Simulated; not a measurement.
# Charge state 0 of Al_C in C (Fd-3m), part 2 of 2

One charge state (0) of a substitutional impurity in C (Fd-3m), run in a cell of 128 host atoms with 1 C taken out and 1 Al put in.

Plane-wave PAW DFT, PBEsol; relaxation and single points of a defect supercell.

So far: The starting structure; Geometry, PBEsol.

## (3) Single point

Level of this step: plane-wave PAW DFT, PBEsol; single point of a neutral defect supercell on the structure relaxed with PBEsol; PAW set soft_1.

The relaxed structure is kept and the sampling changed to a 2×2×2 shifted mesh. This run also reports how far each state near the gap is spread, and the spin density at the nuclei.

The sampling is now a 2×2×2 shifted mesh.

Contents of q0_M1.point/input.yaml:

```yaml
crystal:
  checkpoint: "../q0_M1.relax.run"
  host: checkpoint
basis:
  ecutwfc: 420
  xc_grid: 2
hamiltonian:
  xc: pbesol
  pseudopotentials: { kind: paw, paw: { folder: soft_1 }, xc_functional: pbe }
kpoints:
  mp_grid: { grid: [2, 2, 2], shift: [0.5, 0.5, 0.5] }
magnetization:
  spin_polarized: true
  initial_magnetization: 1
  spin_locking: { lock_magnetization: hard }
scf:
  occupations: { method: fermi_dirac, width: 0.01 }
  max_iter: 80
output:
  forces: true
  eigenvalues: true
  charged_corrections:
    epsilon: 5.87
    static_epsilon: 5.87
    defect_position: [0.5, 0.5, 0.5]
  eigenstates: { localisation: true }
  populations: true
  efg: {}
checkpoint:
  read: "../q0_M1.relax.run"
  write: "../q0_M1.point.run"
  compress: false
  write_wavefunctions: false
  write_every: 100000
```

On the command line:

```
dft run input.yaml --threads 4 --pin off --max-ram 7536MiB --backend cpu --events-out ev --progress --plain --runs-dir out
```

Numbers of over 12 decimals in the logs are rounded to 6 here.

The log of the run:

```text
[...]
crystal.checkpoint: the structure is that of <dir>, a `relax` run, at its step 13: its result, under pbesol at a charge of 0 e; 128 atoms read, 0 with a starting moment; crystal.structure_sha256 for this input is
[...]
Crystal: 128 atoms, lattice volume = 718.100 Å³
Basis set: ecut = 420 eV, 14163 PW (Γ), exchange–correlation on 144×144×144 points (8 copies of the dense FFT grid, shifted against one another)
Bands: 384, of which v1, the nominal top of the filled ones, is band 256 counted from 1 (255 counted from 0)
Symmetry: 1 space group operations
[...]
k-points: 4 of 8 (time reversal used)
[...]
Starting moments: Σ|m| = 1 μB on 128 of 128 sites; this step starts from the density that it was given
[...]
SCF iter   8: F=-31843.396236 eV  HF=-31843.396236 eV  |F-HF|=2.95e-9  |Δ(HF+E_count)|=   1.07e-8  Δρ=5.66e-7 (↑3.96e-7 ↓5.66e-7)  dr2=5.79e-9  dr2_m=3.91e-10  M=1.000 μB ∫|m|=1.037 μB  ethr=1.96e-11  ⟨swp⟩=10.5  Hψ=11814  notcnv=0
SCF 1 converged in 8 iterations: F = -31843.396236 eV  dr2 = 5.79e-9
[...]
SCF converged after 8 iterations
Stability checked in part: among states of this total moment the steps that led to this state did not find it unstable. No probe was made; neither looks for a lower state of another moment (fixed_total_moment; see scf.lower_state_search)
Magnetization: 1.0000 μB (256.0000 up, 255.0000 down)
Absolute magnetization: 1.0384 μB (∫|ρ↑−ρ↓|, with the PAW one-centre terms)
[...]
Per-site moments (μB) at R_I (Å): [(0.000241674, 0.634235), (0.00123791, 0.634057), (0.000205092, 0.633834), [... 125 left out ...]
Free energy (F): -31843.396236 eV
[...]
Internal energy: -31843.395589 eV  (E = F + TS)
E sigma→0 (E₀):  -31843.395912 eV
Entropy (-TS):   -0.000647 eV (-0.005 meV/atom)
Fermi energy:    13.896182 (↑ 15.886732, ↓ 13.896182) eV
[...]
--- Forces (eV/Å), atoms counted from 1 ---
  atom   1  C      0.02634219     0.04661655     0.02715921
  atom   2  C     -0.02132458    -0.04996501    -0.01863602
  [... 51 atoms left out ...]
  atom  54  C      0.10250843    -0.40450220     0.09074052
  [... 6 atoms left out ...]
  atom  61  C     -0.03667082     0.13119141    -0.10390940
  [... 15 atoms left out ...]
  atom  77  C     -0.06545388     0.08103913    -0.08615061
  atom  78  C      0.28126719    -0.24673284     0.32852315
  atom  79  C     -0.11710940     0.18985809    -0.11328748
  [... 4 atoms left out ...]
  atom  84  C     -0.00407164    -0.44676503     0.16735449
  atom  85  Al    -0.09394941     0.40503094    -0.17570857
  atom  86  C     -0.03222586    -0.06387031    -0.02471986
  [... 4 atoms left out ...]
  atom  91  C     -0.04571248     0.16135238    -0.08640989
  [... 17 atoms left out ...]
  atom 109  C     -0.11591272     0.21025919    -0.16113309
  [... 19 atoms left out ...]
  max |Σ_I F_I| component: 3.75e-5 eV/Å
--- PAW observables at the nuclei: V_zz in 10²¹ V/m², potentials from the cell's mean, atoms counted from 1 ---
  [... 106 lines on atoms farther from the defect left out ...]
  atom  54  C  V_zz =    -4.279719   η = 0.0703   by run symmetry: allowed
            electrostatic potential = -421.210362 V   contact ρ = 859.798316 e/Å³   contact ρ_s (e/Å³): all electrons +0.039094, valence +0.128895
  [... 12 lines on atoms farther from the defect left out ...]
  atom  61  C  V_zz =    -0.199864   η = 0.3320   by run symmetry: allowed
[...]
atom  77  C  V_zz =    -0.368457   η = 0.4847   by run symmetry: allowed
[...]
atom  78  C  V_zz =    -3.051415   η = 0.0519   by run symmetry: allowed
[...]
atom  79  C  V_zz =    +0.274798   η = 0.6570   by run symmetry: allowed
[...]
atom  84  C  V_zz =    -4.350690   η = 0.0655   by run symmetry: allowed
[...]
atom  85  Al V_zz =    +3.779944   η = 0.6033   by run symmetry: allowed
[...]
atom  86  C  V_zz =    -5.306661   η = 0.0201   by run symmetry: allowed
[...]
atom  91  C  V_zz =    -0.214808   η = 0.2652   by run symmetry: allowed
[...]
atom 109  C  V_zz =    +0.277819   η = 0.5482   by run symmetry: allowed
[...]
--- Band table (eV; the first three rows and the last of 8) ---
[...]
[... further k-points left out ...]
--- Löwdin populations: 128 sites ---
  site symbol       q [e]    m [muB]
     0      C      3.9871     0.0002
     1      C      3.9867     0.0020
  [... 51 atoms left out ...]
    53      C      4.3303     0.1130
  [... 6 atoms left out ...]
    60      C      3.9749     0.0133
  [... 15 atoms left out ...]
    76      C      3.9767     0.0054
    77      C      4.2692     0.2265
    78      C      3.9758     0.0108
  [... 4 atoms left out ...]
    83      C      4.3345     0.1060
    84     Al      1.8837     0.0461
    85      C      4.3751     0.0153
  [... 4 atoms left out ...]
    90      C      3.9746     0.0130
  [... 17 atoms left out ...]
   108      C      3.9759     0.0112
  [... 19 atoms left out ...]
  spilling = 0.003278 (of n_electrons = 511.000000)
```

Elapsed: 4.8 min, on 4 threads of Arm Neoverse V1, shared host; peak memory 5.5 GiB.

Under PBEsol at a 2×2×2 shifted mesh the largest force component on this structure is 0.45 eV/Å, so it isn't at rest in these settings.

States next to the filling edge at the first k-point, on the run's own zero (eigenstates.tsv). The participation number counts the atoms that a state is spread over, of 128; bands count from 0.

| spin | band | energy (eV) | occupation | participation | largest share on | share |
| --- | --- | --- | --- | --- | --- | --- |
| down | 248 | 12.230 | 1.00 | 110.2 | C16 | 0.01 |
| down | 249 | 12.259 | 1.00 | 109.2 | C28 | 0.02 |
| down | 250 | 12.619 | 1.00 | 99.5 | C86 | 0.04 |
| down | 251 | 13.018 | 1.00 | 77.3 | C84 | 0.05 |
| down | 252 | 13.046 | 1.00 | 79.8 | C78 | 0.06 |
| down | 253 | 13.697 | 1.00 | 10.2 | C86 | 0.28 |
| down | 254 | 13.957 | 0.00 | 16.3 | C84 | 0.16 |
| down | 255 | 14.102 | 0.00 | 15.1 | C78 | 0.22 |
| down | 256 | 18.088 | 0.00 | 111.1 | C77 | 0.02 |
| down | 257 | 18.095 | 0.00 | 113.9 | C52 | 0.01 |
| down | 258 | 18.141 | 0.00 | 122.0 | C44 | 0.01 |
| up | 250 | 12.607 | 1.00 | 96.4 | C86 | 0.04 |
| up | 251 | 12.961 | 1.00 | 61.5 | C78 | 0.09 |
| up | 252 | 12.969 | 1.00 | 64.9 | C54 | 0.07 |
| up | 253 | 13.633 | 1.00 | 10.4 | C86 | 0.28 |
| up | 254 | 13.820 | 1.00 | 20.3 | C84 | 0.15 |
| up | 255 | 13.868 | 1.00 | 24.0 | C78 | 0.16 |
| up | 256 | 18.080 | 0.00 | 110.9 | C77 | 0.02 |
| up | 257 | 18.085 | 0.00 | 114.1 | C52 | 0.01 |
| up | 258 | 18.132 | 0.00 | 122.0 | C44 | 0.01 |
| up | 259 | 18.139 | 0.00 | 121.8 | C10 | 0.01 |
| up | 260 | 18.147 | 0.00 | 119.8 | C9 | 0.01 |

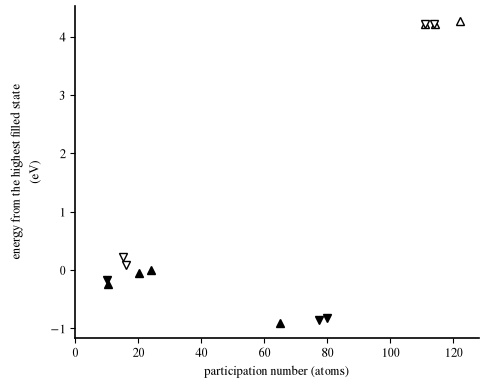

States next to the filling edge at the first k-point: energy against spread. Filled marks are occupied, open marks empty; triangles up and down are the spins.

Valence electrons by atom (Löwdin), nearest atoms first, with the excess over far atoms of the same element, which can also hold differences between inequivalent host sites (the log counts sites from 0):

```
atom  distance from the centre (Å)  electrons  excess
Al85                          0.02      1.884       -
 C86                          1.77      4.375   0.388
 C84                          1.78      4.334   0.348
 C54                          1.78      4.330   0.344
 C78                          1.79      4.269   0.282
C109                          2.53      3.976  -0.011
 C79                          2.54      3.976  -0.011
 C77                          2.55      3.977  -0.010
```

The largest moments in the atoms' spheres: C78 0.10, C54 0.05, C84 0.05, Al85 0.02, C102 0.02, C72 0.02 μB.

Contact couplings A = (2/3) μ0 ge μB gN μN ρs / (2S h), for each element's most abundant magnetic isotope:

```csv
atom,isotope,distance from the centre (Å),contact spin density (e/Å³),A (MHz)
Al85,27Al,0.02,-0.0984,-17.0
C78,13C,1.79,0.0776,12.9
C70,13C,3.90,0.0457,7.6
C102,13C,3.90,0.0391,6.5
C54,13C,1.78,0.0391,6.5
C72,13C,3.90,0.0389,6.5
C84,13C,1.78,0.0365,6.1
C77,13C,2.55,-0.0300,-5.0
C79,13C,2.54,-0.0291,-4.8
C109,13C,2.53,-0.0285,-4.8
```

## (4) Results

| Quantity | Value |
| --- | --- |
| charge | 0 |
| total moment | 1.00 μB, locked in the input |
| energy gained in the first finished relaxation of this state as set up | 14.98 eV, from the randomly displaced start |
| largest displacement from the ideal sites | 0.26 Å |
| neighbours of Al85 | C 1.76, C 1.77, C 1.77, C 1.81, C 2.53, C 2.54, C 2.54, C 2.55, C 2.55, C 2.56, C 2.56, C 2.56, C 2.56, C 2.56 Å |
| move of Al85 off its site | 0.02 Å |
| states at the filling edge | highest filled above lowest empty |

**Reading.** At charge 0 the cell relaxes by 14.98 eV from its start (a figure that depends in part on that start) in its first finished relaxation; after the last one (PBEsol) atoms stand up to 0.26 Å from the ideal sites. place-levels (PBEsol) holds charge 0 at 1 μB, and puts (+1/0) at -0.04 eV (with band filling) and (0/−1) at 0.77 eV above the valence top, with a gap of 4.02 eV. The energy fell by 14.976 eV from the randomly displaced start; against the sites as typed, C78 ends farthest off, by 0.26 Å, once the mean shift is taken out. Under PBEsol at a 2×2×2 shifted mesh, the highest filled level lies above the lowest empty one, over k-points or spin channels, under a smearing of 0.01 eV. Limits: PBEsol makes the gap too small and tends to spread out bound carriers; force components of up to 0.45 eV/Å remain in a run at the final settings.

[Logs are printed without paths, hosts, clocks, repeated set-up lines and the standing remarks that a program may print on its own settings, such as how far it seeks lower states.]

[Hosts, paths, dates, database ids (printed as entryN), source tags and the programs' standing remarks are cut or masked in the printed files.]

[A defect's name tells the site on which it was built; relaxed atoms can leave that site.]

[For some hosts the program warned that the k-mesh of the response run may be too coarse for force constants and the static dielectric constant; such warnings are not shown here.]
